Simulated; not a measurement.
K₂Se: geometry relaxation (part 1 of 4)

- system: K₂Se (slab, 9 atoms in the cell)
- method: DFT PBE, scalar-relativistic, plane waves, PAW, no spin polarisation

The structure derives from an entry of the Crystallography Open Database. The input holds or restrains some coordinates. Forces given for the steps count only the free coordinates. It belongs to a series of runs on one base structure; here: clean surface, atoms relaxed.

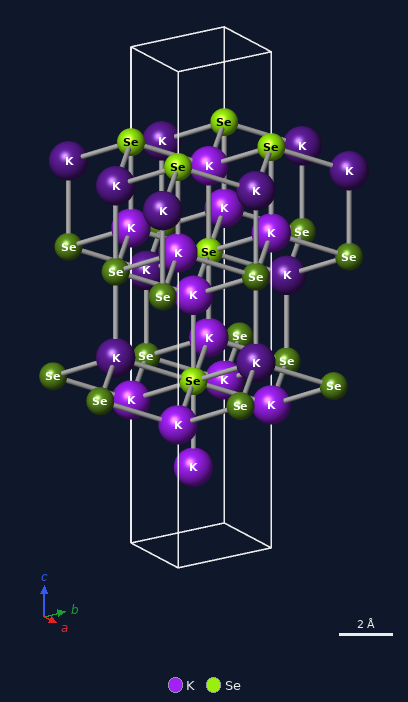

Fig. 1: The starting structure (ball-and-stick view of the cell of the calculation, with the vacuum cut short, seen slightly off an axis; neighbours outside the cell are drawn fainter). An atom can appear more than once, as a periodic image.

## Results in brief

| quantity | value |
| --- | --- |
| outcome | converged under the restraints of the input |
| electrons treated | 102 |
| free energy | −25640.8597 eV |
| work function, top face | 4.42 eV |
| work function, bottom face | 2.60 eV |
| Fermi energy | −0.282 eV |
| gap on the k-point mesh | none (metallic) |
| final volume | 744.67 Å³ |
| work function (upper face) | 4.42 eV |
| largest force (length of the vector) at the end, held atoms and coordinates included | 0.638 eV/Å |
| hardware | 1 thread of Arm Neoverse V2, 24 GiB of memory available, shared host |
| wall time | 6.1 min |
| peak memory | 0.85 GiB |

## The input
```yaml
crystal:
  lattice:
    - [5.42775165, 0.0, 0.0]
    - [-2.71387583, 4.70057082, 0.0]
    - [0.0, 0.0, 29.1872869072]
  atoms:
    - { symbol: K, position: [0.66666667, 0.33333333, 0.2912226829] }
    - { symbol: K, position: [0.0, 0.0, 0.3671417064] }
    - { symbol: Se, position: [0.66666667, 0.33333333, 0.4051012233] }
    - { symbol: K, position: [0.33333333, 0.66666667, 0.4430607298] }
    - { symbol: K, position: [0.66666667, 0.33333333, 0.5189797533] }
    - { symbol: Se, position: [0.33333333, 0.66666667, 0.5569392702] }
    - { symbol: K, position: [0.0, 0.0, 0.5948987767] }
    - { symbol: K, position: [0.33333333, 0.66666667, 0.6708178002] }
    - { symbol: Se, position: [0.0, 0.0, 0.7087773171] }
basis:
  ecutwfc: 420
  fft_grid_basis: typed
kpoints:
  mp_grid: { grid: [6, 6, 1] }
hamiltonian:
  xc: pbe
scf:
  occupations: { method: gaussian, width: 0.05 }
output:
  forces: true
  eigenvalues: true
efield:
  axis: 3
  dipole_correction: true
  ramp_width: 0.04
relax:
  adjacent_minimum: "off"
  f_tol: 0.04
  max_steps: 40
  constraints: [{ sites: [0, 1, 2, 3] }]
```

Command:
```bash
dft run input.yaml --threads 1 --pin off --max-ram 2211MiB --backend cpu --events-out ev --progress --plain --runs-dir out
```

## Output
```
Engine: dft, aarch64-unknown-linux-gnu
Pseudopotentials: kind: paw
Pseudopotential: K, paw, valence charge 9, recommended cutoff 420 eV (normal), K.paw
Pseudopotential: Se, paw, valence charge 16, recommended cutoff 420 eV (normal), Se.paw
Functional definition: PBE
  parameter kappa = 0.804
  parameter beta = 0.06672455060314922
  exchange = pbe_x(kappa = kappa, mu = beta*pi^2/3)
  correlation = pbe_c(beta = beta)
Crystal: 9 atoms, lattice volume = 744.671 Å³
Basis set: ecut = 420 eV, 14491 PW (Γ), exchange–correlation on 80×80×400 points (8 copies of the dense FFT grid, shifted against one another)
Bands: 62, of which v1, the nominal top of the filled ones, is band 51 counted from 1 (50 counted from 0)
Symmetry: 6 space group operations
Space group: P3m1 (ITA 156), of the structure as read, at distance tolerance 9.1e-5 Å
k-points: 7 of 36 (time reversal used)
Non-local potential: K, projectors of the file, l = 0: 3, l = 1: 2, l = 2: 2
Non-local potential: Se, projectors of the file, l = 0: 2, l = 1: 2, l = 2: 3, l = 3: 1
PAW form: soft (Blöchl's): semilocal exchange-correlation on the pseudo side does not see the compensation charge
PAW one-centre angular grid: K, 110 points (default); XC on 64 Gauss nodes
PAW one-centre angular grid: Se, 590 points (default); XC on 64 Gauss nodes
Initial density: superposition of atomic densities (neutral atoms: chi_scale 0, normalization atom), corrected by the library's trained network
Initial wavefunctions: pseudopotential atomic-orbital guess
Functional: x = pbe(κ = 0.804, μ = 0.2195149727645171), c = pbe(β = 0.06672455060314922)
SCF iter   1: F=—  HF=-25640.507240 eV  |F-HF|=—  |Δ(HF+E_count)|=         —  Δρ=2.79e-3  dr2=2.95e-1  ethr=1.77e-3  p=-0.485 e·Å  D=-1.18e-1 V/Å  ΔV_dip=3.44 eV  dr2_dipole=1.44e-1  V_vac-E_F(+/−)=6.33/2.89 eV  ⟨swp⟩=12.3  Hψ=2383  notcnv=0  defer=7
efield: sawtooth ramp at fractional position 0.9800 (placed from the atoms, in the widest stretch of the axis that holds none; the zero of the levels goes with the place), width 0.0400; the density the first Hamiltonian is built on has a dipole p = -0.485 e·Å; the dipole correction subtracts the counter field D = -1.18e-1 V/Å, which shifts the + side's vacuum level by +3.44 eV against the − side's; the planar-averaged density in the ramp window peaks in size at 7.9e-6 e/Å³
preconditioner: auto → LDOS  [metal: Δε(μ)=0.023 eV  Ē_g=4.098 eV  σ=0.050 eV  W_gap=0.25  n_scr=96 (ndim 8)  ℏωp=5.8 eV  f_vac=0.511  D(μ)=19.25/eV (n_scr^D=110)  β→1.0]
SCF iter   2: F=—  HF=-25640.545701 eV  |F-HF|=—  |Δ(HF+E_count)|=   3.85e-2  Δρ=9.50e-3  dr2=1.12e0  ethr=2.89e-4  p=-0.534 e·Å  D=-1.30e-1 V/Å  ΔV_dip=3.79 eV  dr2_dipole=3.28e-1  V_vac-E_F(+/−)=6.43/2.64 eV  ⟨swp⟩=3.1  Hψ=657  notcnv=0  defer=23  recentre
SCF iter   3: F=—  HF=-25640.529488 eV  |F-HF|=—  |Δ(HF+E_count)|=   1.62e-2  Δρ=3.67e-3  dr2=7.22e-1  ethr=2.89e-4  p=-0.563 e·Å  D=-1.37e-1 V/Å  ΔV_dip=3.99 eV  dr2_dipole=4.77e-1  V_vac-E_F(+/−)=6.37/2.38 eV  ⟨swp⟩=2.7  Hψ=544  notcnv=0  defer=23
SCF iter   4: F=—  HF=-25640.482096 eV  |F-HF|=—  |Δ(HF+E_count)|=   4.74e-2  Δρ=2.04e-3  dr2=5.43e-1  ethr=2.89e-4  p=-0.520 e·Å  D=-1.26e-1 V/Å  ΔV_dip=3.69 eV  dr2_dipole=4.19e-1  V_vac-E_F(+/−)=6.40/2.71 eV  ⟨swp⟩=1.7  Hψ=535  notcnv=0  defer=26
SCF iter   5: F=—  HF=-25640.473840 eV  |F-HF|=—  |Δ(HF+E_count)|=   8.26e-3  Δρ=1.79e-3  dr2=1.34e-1  ethr=2.89e-4  p=-0.535 e·Å  D=-1.30e-1 V/Å  ΔV_dip=3.80 eV  dr2_dipole=7.97e-2  V_vac-E_F(+/−)=6.43/2.63 eV  ⟨swp⟩=1.0  Hψ=407  notcnv=0  defer=26
SCF iter   6: F=—  HF=-25640.480405 eV  |F-HF|=—  |Δ(HF+E_count)|=   6.57e-3  Δρ=1.55e-3  dr2=7.19e-1  ethr=1.31e-4  p=-0.522 e·Å  D=-1.27e-1 V/Å  ΔV_dip=3.70 eV  dr2_dipole=5.92e-1  V_vac-E_F(+/−)=6.43/2.73 eV  ⟨swp⟩=1.4  Hψ=411  notcnv=0  defer=26  recentre
SCF iter   7: F=—  HF=-25640.469851 eV  |F-HF|=—  |Δ(HF+E_count)|=   1.06e-2  Δρ=3.32e-4  dr2=3.95e-3  ethr=1.31e-4  p=-0.538 e·Å  D=-1.31e-1 V/Å  ΔV_dip=3.81 eV  dr2_dipole=1.81e-5  V_vac-E_F(+/−)=6.45/2.64 eV  ⟨swp⟩=1.0  Hψ=407  notcnv=0  defer=26
SCF iter   8: F=—  HF=-25640.472230 eV  |F-HF|=—  |Δ(HF+E_count)|=   2.38e-3  Δρ=1.14e-3  dr2=2.27e-1  ethr=3.87e-6  p=-0.544 e·Å  D=-1.32e-1 V/Å  ΔV_dip=3.86 eV  dr2_dipole=1.88e-1  V_vac-E_F(+/−)=6.46/2.60 eV  ⟨swp⟩=2.1  Hψ=541  notcnv=0  defer=23
SCF iter   9: F=—  HF=-25640.471048 eV  |F-HF|=—  |Δ(HF+E_count)|=   1.18e-3  Δρ=6.04e-4  dr2=1.08e-1  ethr=3.87e-6  p=-0.533 e·Å  D=-1.30e-1 V/Å  ΔV_dip=3.78 eV  dr2_dipole=8.97e-2  V_vac-E_F(+/−)=6.45/2.67 eV  ⟨swp⟩=2.0  Hψ=433  notcnv=0  defer=23
SCF iter  10: F=—  HF=-25640.470360 eV  |F-HF|=—  |Δ(HF+E_count)|=   6.87e-4  Δρ=1.63e-4  dr2=5.58e-4  ethr=3.87e-6  p=-0.536 e·Å  D=-1.30e-1 V/Å  ΔV_dip=3.80 eV  dr2_dipole=1.17e-4  V_vac-E_F(+/−)=6.45/2.65 eV  ⟨swp⟩=1.0  Hψ=413  notcnv=0  defer=23
SCF iter  11: F=—  HF=-25640.470388 eV  |F-HF|=—  |Δ(HF+E_count)|=   2.75e-5  Δρ=1.47e-4  dr2=9.49e-4  ethr=5.47e-7  p=-0.536 e·Å  D=-1.30e-1 V/Å  ΔV_dip=3.80 eV  dr2_dipole=5.88e-4  V_vac-E_F(+/−)=6.45/2.65 eV  ⟨swp⟩=2.0  Hψ=438  notcnv=0  defer=23
SCF iter  12: F=—  HF=-25640.470419 eV  |F-HF|=—  |Δ(HF+E_count)|=   3.10e-5  Δρ=4.28e-5  dr2=1.14e-4  ethr=5.47e-7  p=-0.535 e·Å  D=-1.30e-1 V/Å  ΔV_dip=3.79 eV  dr2_dipole=7.30e-5  V_vac-E_F(+/−)=6.45/2.65 eV  ⟨swp⟩=2.0  Hψ=438  notcnv=0  defer=23
SCF iter  13: F=—  HF=-25640.470428 eV  |F-HF|=—  |Δ(HF+E_count)|=   8.66e-6  Δρ=2.68e-5  dr2=2.10e-4  ethr=1.12e-7  p=-0.535 e·Å  D=-1.30e-1 V/Å  ΔV_dip=3.80 eV  dr2_dipole=1.83e-4  V_vac-E_F(+/−)=6.45/2.65 eV  ⟨swp⟩=2.0  Hψ=439  notcnv=0  defer=23
SCF iter  14: F=-25640.470402 eV  HF=-25640.470432 eV  |F-HF|=2.92e-5  |Δ(HF+E_count)|=   4.07e-6  Δρ=2.39e-5  dr2=2.35e-5  ethr=3.92e-8  p=-0.536 e·Å  D=-1.30e-1 V/Å  ΔV_dip=3.80 eV  dr2_dipole=1.18e-5  V_vac-E_F(+/−)=6.45/2.65 eV  ⟨swp⟩=15.7  Hψ=1843  notcnv=0
SCF 1 converged in 14 iterations: F = -25640.470402 eV  dr2 = 2.35e-5
  greatest PAW one-centre occupation: 1.000 electrons in one spin orbital (limit 2), on the Se atom at site 8 (counted from 0), in its partial waves of l = 2
relax step   1: F+E_penalty+E_count = -25640.47040248 eV  Δ(F+E_penalty+E_count) = +0.000e0 eV  max|allowed force component| = 6.259e-1 eV/Å  Δτ_max = 0.0000 Å  (14 SCF iters, dr2 threshold 4.00e-5 eV, accepted)
Initial density: handed on by an earlier stage of this run
Initial wavefunctions: those handed on with the density
iter 1 solved again at ethr=6.70e-4 eV; its pass at ethr=3.10e-3 eV (dr2=6.83e-1 eV) is discarded
```
